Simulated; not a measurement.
## Geometry relaxation, with input and output: C3H3F3

The run: geometry relaxation of C3H3F3, SMILES FC1C(F)C1F. Method and program: RKS PBE-D4/def2-SVP.

The geometry: force-field start. Figures and captions count atoms from 1; the log counts them from 0 in places.

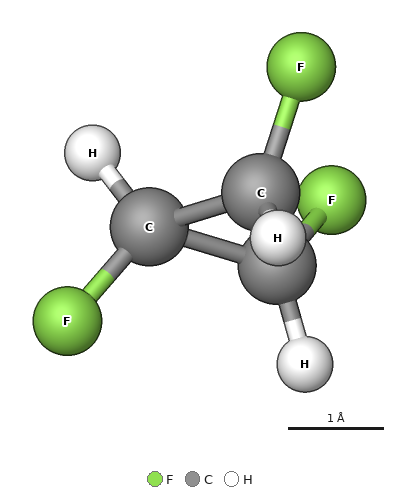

Fig. 1: The starting structure (ball-and-stick view, seen at a tilt). Bond lengths as drawn: C–C 1.48 to 1.51 Å, C–F 1.39 to 1.45 Å and C–H 1.02 to 1.13 Å.

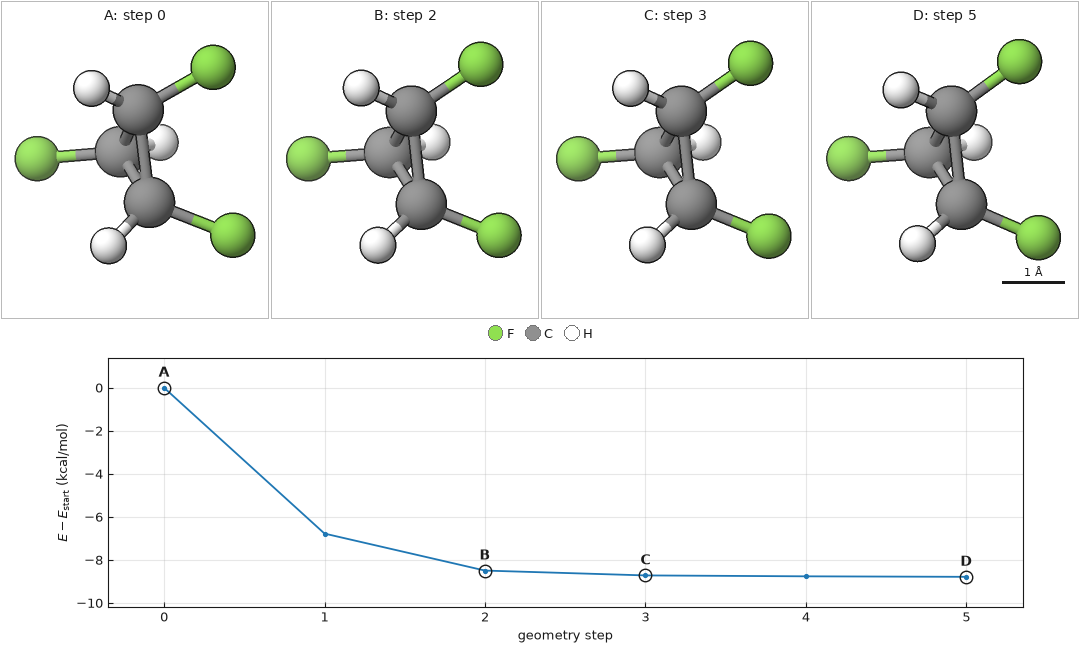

Fig. 2: Frames of the relaxation (ball-and-stick view, seen at a tilt) above the curves, on which the letters mark them (the first geometry is step 0 here and step 1 in the log).

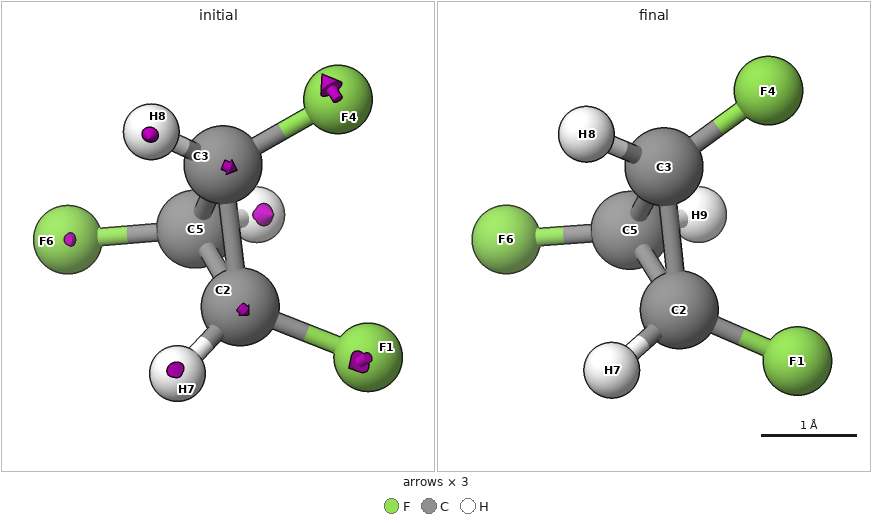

Fig. 3: Before (left) and after (right) the relaxation, at one scale (ball-and-stick view, seen at a tilt). The pink arrows give the displacements, magnified 3 times. F4 moves most after the best rigid fit: 0.12 Å. Largest moves by element: F 0.12 Å, H 0.10 Å, C 0.06 Å. Among the contacts that change: F1–C2 1.449 → 1.361 Å, C3–H8 1.024 → 1.106 Å, C5–F6 1.401 → 1.365 Å, C3–F4 1.394 → 1.361 Å. Among the angles that change: C3–C5–H9 122.2° → 114.7°, C2–C3–F4 112.8° → 119.9°, C2–C5–H9 121.0° → 114.7°. After 5 geometry steps the energy has fallen by 8.78 kcal/mol. Largest force component: 3.2 eV/Å at the start, 0.022 eV/Å at the end. (Atoms are counted from 1 in the order of the input.)

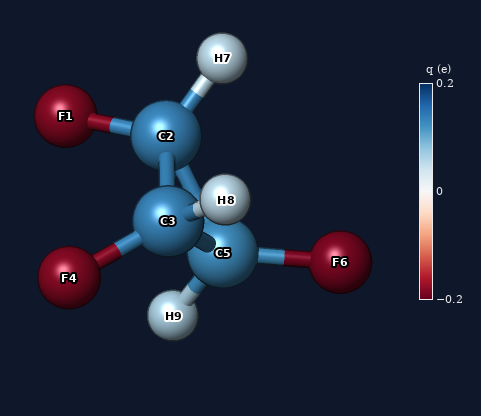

Fig. 4: Mulliken charges, as the colour of each atom (ball-and-stick view, seen at a tilt; atoms are numbered from 1 in the order of the input). By element: F −0.19 to −0.18, C +0.12 to +0.13 and H +0.05 to +0.06 e.

The input that produced these results follows, with the program's output.

**The input**
```yaml
crystal:
  periodic: [false, false, false]
  atoms:
    - {symbol: F, position_ang: [1.982100, -0.378800, 0.054300]}
    - {symbol: C, position_ang: [0.728900, 0.181900, -0.408500]}
    - {symbol: C, position_ang: [-0.523700, -0.662500, -0.302700]}
    - {symbol: F, position_ang: [-0.285800, -1.914300, 0.261600]}
    - {symbol: C, position_ang: [-0.303400, 0.502400, 0.597300]}
    - {symbol: F, position_ang: [-1.098600, 1.637300, 0.390000]}
    - {symbol: H, position_ang: [0.899100, 0.832900, -1.255000]}
    - {symbol: H, position_ang: [-1.212300, -0.625000, -1.059500]}
    - {symbol: H, position_ang: [-0.097700, 0.379700, 1.705300]}
basis:
  gaussian: {orbitals: def2-SVP}
hamiltonian: {xc: pbe, dispersion: d4}
relax: {f_tol: 0.03, max_steps: 200}
```

Run as:
```bash
dft run in.yaml --threads 4 --pin off --events-out ev --progress --plain --max-ram 10444MiB
```

**Log**
```
Functional definition: PBE
  name "PBE"
  cite "Perdew, Burke & Ernzerhof, Phys. Rev. Lett. 77, 3865 (1996) doi:10.1103/PhysRevLett.77.3865"
  parent pbe
  parameter kappa = 0.804
  parameter beta = 0.06672455060314922
  exchange = pbe_x(kappa = kappa, mu = beta*pi^2/3)
  correlation = pbe_c(beta = beta)
1092 factors; their error is unknown
mean field evaluation 1: about -11284.5298 eV, gradient 3.9e1 eV
mean field evaluation 2: about -11283.5744 eV, gradient 4.3e1 eV
mean field evaluation 4: about -11288.0125 eV, gradient 3.9e0 eV
mean field evaluation 8: about -11288.0388 eV, gradient 3.9e-2 eV
mean field evaluation 16: about -11287.9486 eV, gradient 5.4e-4 eV
mean field -11287.94858262 eV, -414.8244591648 hartree, gradient 2.3e-5 eV, S^2 0.000000; 0 other end points of the search recorded, 0 dependent functions left out
the calculation of the forces begins
reference -11287.94860534 eV, -414.8244599998 hartree; 24, 24 occupied and 75, 75 virtual orbitals, 1092 factors
relax step   1: F+E_penalty+E_count = -11288.09038310 eV  Δ(F+E_penalty+E_count) = +0.000e0 eV  max|allowed force component| = 3.193e0 eV/Å  Δτ_max = 0.0000 Å  (27 SCF iters, accepted)
these checks for a lower state are left out or cut short: starts, cluster_reference, orbital_swaps, neighbouring_geometries, increment
1092 factors; their error is unknown
mean field -11288.24211011 eV, -414.8352461011 hartree, gradient 1.1e-5 eV, S^2 0.000000; 0 other end points of the search recorded, 0 dependent functions left out
the calculation of the forces begins
reference -11288.24213271 eV, -414.8352469317 hartree; 24, 24 occupied and 75, 75 virtual orbitals, 1092 factors
relax step   2: F+E_penalty+E_count = -11288.38415109 eV  Δ(F+E_penalty+E_count) = -2.938e-1 eV  max|allowed force component| = 1.606e0 eV/Å  Δτ_max = 0.0583 Å  (30 SCF iters, accepted)
these checks for a lower state are left out or cut short: starts, cluster_reference, orbital_swaps, neighbouring_geometries, increment
1092 factors; their error is unknown
mean field evaluation 32: about -11288.3166 eV, gradient 1.1e-5 eV
mean field -11288.31656756 eV, -414.8379823619 hartree, gradient 1.1e-5 eV, S^2 0.000000; 0 other end points of the search recorded, 0 dependent functions left out
the calculation of the forces begins
reference -11288.31658981 eV, -414.8379831796 hartree; 24, 24 occupied and 75, 75 virtual orbitals, 1092 factors
relax step   3: F+E_penalty+E_count = -11288.45866933 eV  Δ(F+E_penalty+E_count) = -7.452e-2 eV  max|allowed force component| = 2.844e-1 eV/Å  Δτ_max = 0.0370 Å  (30 SCF iters, accepted)
these checks for a lower state are left out or cut short: starts, cluster_reference, orbital_swaps, neighbouring_geometries, increment
1092 factors; their error is unknown
mean field -11288.32633009 eV, -414.8383411285 hartree, gradient 1.1e-5 eV, S^2 0.000000; 0 other end points of the search recorded, 0 dependent functions left out
the calculation of the forces begins
reference -11288.32635225 eV, -414.8383419427 hartree; 24, 24 occupied and 75, 75 virtual orbitals, 1092 factors
relax step   4: F+E_penalty+E_count = -11288.46842872 eV  Δ(F+E_penalty+E_count) = -9.759e-3 eV  max|allowed force component| = 9.685e-2 eV/Å  Δτ_max = 0.0259 Å  (29 SCF iters, accepted)
these checks for a lower state are left out or cut short: starts, cluster_reference, orbital_swaps, neighbouring_geometries, increment
1092 factors; their error is unknown
mean field -11288.32816170 eV, -414.8384084388 hartree, gradient 1.1e-5 eV, S^2 0.000000; 0 other end points of the search recorded, 0 dependent functions left out
the calculation of the forces begins
reference -11288.32818382 eV, -414.8384092516 hartree; 24, 24 occupied and 75, 75 virtual orbitals, 1092 factors
relax step   5: F+E_penalty+E_count = -11288.47025334 eV  Δ(F+E_penalty+E_count) = -1.825e-3 eV  max|allowed force component| = 1.005e-1 eV/Å  Δτ_max = 0.0145 Å  (30 SCF iters, accepted)
these checks for a lower state are left out or cut short: starts, cluster_reference, orbital_swaps, neighbouring_geometries, increment
1092 factors; their error is unknown
mean field -11288.32935002 eV, -414.8384521086 hartree, gradient 1.1e-5 eV, S^2 0.000000; 0 other end points of the search recorded, 0 dependent functions left out
the calculation of the forces begins
reference -11288.32937215 eV, -414.8384529220 hartree; 24, 24 occupied and 75, 75 virtual orbitals, 1092 factors
relax step   6: F+E_penalty+E_count = -11288.47127598 eV  Δ(F+E_penalty+E_count) = -1.023e-3 eV  max|allowed force component| = 2.230e-2 eV/Å  Δτ_max = 0.0229 Å  (29 SCF iters, accepted)
1092 factors; their error is unknown
mean field evaluation 64: about -11288.3998 eV, gradient 3.7e0 eV
mean field -11288.32935002 eV, -414.8384521086 hartree, gradient 1.1e-5 eV, S^2 0.000000; 1 other end points of the search recorded, 0 dependent functions left out
the calculation of the forces begins
reference -11288.32937215 eV, -414.8384529220 hartree; 24, 24 occupied and 75, 75 virtual orbitals, 1092 factors
Total energy: -11288.47129811 eV, -414.8436686048 hartree
Atom 0 at     1.960875    -0.273089     0.087815 Å, force    -0.010960    -0.005375    -0.002724 eV/Å
Atom 1 at     0.772004     0.184258    -0.391603 Å, force    -0.014874    -0.018097     0.011888 eV/Å
Atom 2 at    -0.475501    -0.680903    -0.277594 Å, force     0.022295     0.005269     0.008089 eV/Å
Atom 3 at    -0.398292    -1.909374     0.303155 Å, force     0.007274     0.006593    -0.004662 eV/Å
Atom 4 at    -0.304253     0.526880     0.600418 Å, force     0.005672    -0.002464    -0.003046 eV/Å
Atom 5 at    -1.086532     1.631610     0.427940 Å, force    -0.000621     0.001780     0.004735 eV/Å
Atom 6 at     0.865443     0.800308    -1.304836 Å, force    -0.002342     0.004119    -0.003234 eV/Å
Atom 7 at    -1.193897    -0.626866    -1.116174 Å, force    -0.001875     0.001080    -0.005441 eV/Å
Atom 8 at    -0.051248     0.300776     1.653678 Å, force    -0.004568     0.007095    -0.005604 eV/Å
Dipole moment:    -0.089247     0.105122    -0.178081 e Å
```

**Trajectory as extended XYZ (Å, eV, eV/Å), 6 frames, from step=1 to step=6**
```
9
Properties=species:S:1:pos:R:3:forces:R:3 step=1 energy=-11288.09038
F     1.9821   -0.3788    0.0543   -2.2017   0.8402  -0.6498
C     0.7289    0.1819   -0.4085    2.3648  -1.0318   0.7967
C    -0.5237   -0.6625   -0.3027    3.1933  -1.4083   2.8876
F    -0.2858   -1.9143    0.2616   -0.6350   0.7218  -0.4329
C    -0.3034    0.5024    0.5973   -0.9165   1.4501   1.4188
F    -1.0986    1.6373    0.3900    0.5529  -0.6906  -0.0505
H     0.8991    0.8329   -1.2550   -0.0400   0.4617  -0.6245
H    -1.2123   -0.6250   -1.0595   -2.3196  -0.0127  -2.3921
H    -0.0977    0.3797    1.7053    0.0018  -0.3303  -0.9533
9
Properties=species:S:1:pos:R:3:forces:R:3 step=2 energy=-11288.38415
F     1.9582   -0.3473    0.0551   -1.1178   0.5003  -0.3625
C     0.7471    0.1955   -0.4052    1.6062  -0.8170   0.4695
C    -0.4903   -0.6719   -0.2949    0.7677  -0.7639   0.9463
F    -0.3286   -1.9069    0.3004   -0.1821   0.4726  -0.4049
C    -0.2961    0.5059    0.6064   -0.7274   1.0676   0.3523
F    -1.0805    1.6296    0.3902    0.2823  -0.4157   0.0746
H     0.9013    0.8504   -1.2721   -0.1646   0.1441  -0.1987
H    -1.2288   -0.6390   -1.0849   -0.5589  -0.0051  -0.5485
H    -0.0937    0.3373    1.6876    0.0946  -0.1829  -0.3280
9
Properties=species:S:1:pos:R:3:forces:R:3 step=3 energy=-11288.45867
F     1.9416   -0.3211    0.0616    0.2253  -0.0461   0.1990
C     0.7703    0.1867   -0.3899   -0.2844  -0.0037  -0.1088
C    -0.4780   -0.6783   -0.2764    0.1149   0.2465  -0.1237
F    -0.3495   -1.9094    0.2736   -0.0199  -0.2035   0.2136
C    -0.3063    0.5316    0.6109    0.1477  -0.2140   0.0533
F    -1.0835    1.6292    0.4100   -0.1191   0.1612  -0.0709
H     0.8877    0.8196   -1.2876   -0.1008   0.0461  -0.0295
H    -1.2163   -0.6424   -1.0969   -0.0224   0.1063  -0.0439
H    -0.0774    0.3377    1.6775    0.0587  -0.0928  -0.0891
9
Properties=species:S:1:pos:R:3:forces:R:3 step=4 energy=-11288.46843
F     1.9491   -0.3030    0.0785    0.0464  -0.0050   0.0170
C     0.7705    0.1838   -0.3941   -0.0301   0.0194   0.0243
C    -0.4750   -0.6794   -0.2810   -0.0113  -0.0110   0.0262
F    -0.3661   -1.9101    0.2905   -0.0185  -0.0007   0.0121
C    -0.3020    0.5255    0.6064   -0.0248   0.0128  -0.0969
F    -1.0825    1.6278    0.4070   -0.0119   0.0135   0.0191
H     0.8782    0.8224   -1.2909   -0.0374  -0.0213   0.0002
H    -1.2182   -0.6326   -1.1000    0.0548   0.0328   0.0066
H    -0.0652    0.3191    1.6665    0.0329  -0.0407  -0.0087
9
Properties=species:S:1:pos:R:3:forces:R:3 step=5 energy=-11288.47025
F     1.9522   -0.2939    0.0835    0.0257   0.0134  -0.0110
C     0.7707    0.1838   -0.3929    0.0018   0.0103   0.0231
C    -0.4740   -0.6793   -0.2797   -0.0431  -0.0377   0.0180
F    -0.3777   -1.9088    0.2974   -0.0111   0.0100  -0.0175
C    -0.3025    0.5256    0.6049   -0.0304   0.0318  -0.1005
F    -1.0847    1.6283    0.4123    0.0056   0.0000   0.0378
H     0.8691    0.8148   -1.2963    0.0026  -0.0208   0.0114
H    -1.2070   -0.6276   -1.1077    0.0408   0.0046   0.0283
H    -0.0577    0.3107    1.6613    0.0081  -0.0117   0.0104
9
Properties=species:S:1:pos:R:3:forces:R:3 step=6 energy=-11288.47128
F     1.9609   -0.2731    0.0878   -0.0110  -0.0054  -0.0027
C     0.7720    0.1843   -0.3916   -0.0149  -0.0181   0.0119
C    -0.4755   -0.6809   -0.2776    0.0223   0.0053   0.0081
F    -0.3983   -1.9094    0.3032    0.0073   0.0066  -0.0047
C    -0.3043    0.5269    0.6004    0.0057  -0.0025  -0.0030
F    -1.0865    1.6316    0.4279   -0.0006   0.0018   0.0047
H     0.8654    0.8003   -1.3048   -0.0023   0.0041  -0.0032
H    -1.1939   -0.6269   -1.1162   -0.0019   0.0011  -0.0054
H    -0.0512    0.3008    1.6537   -0.0046   0.0071  -0.0056
```

**Results in brief**

```json
{"quantity": "outcome", "value": "converged"}
{"quantity": "total energy", "value": "−11288.4713 eV"}
{"quantity": "mean-field energy", "value": "−11288.3294 eV"}
{"quantity": "dispersion energy", "value": "−0.1419 eV"}
{"quantity": "SCF solution under orbital rotations", "value": "stable"}
{"quantity": "largest force (length of the vector) at the end", "value": "0.026 eV/Å"}
{"quantity": "dipole moment", "value": "1.08 D"}
{"quantity": "hardware", "value": "4 threads of Arm Neoverse V1, 23 GiB of memory available, shared host"}
{"quantity": "wall time", "value": "6.5 s (CPU time 23 s)"}
{"quantity": "peak memory", "value": "0.19 GiB"}
```
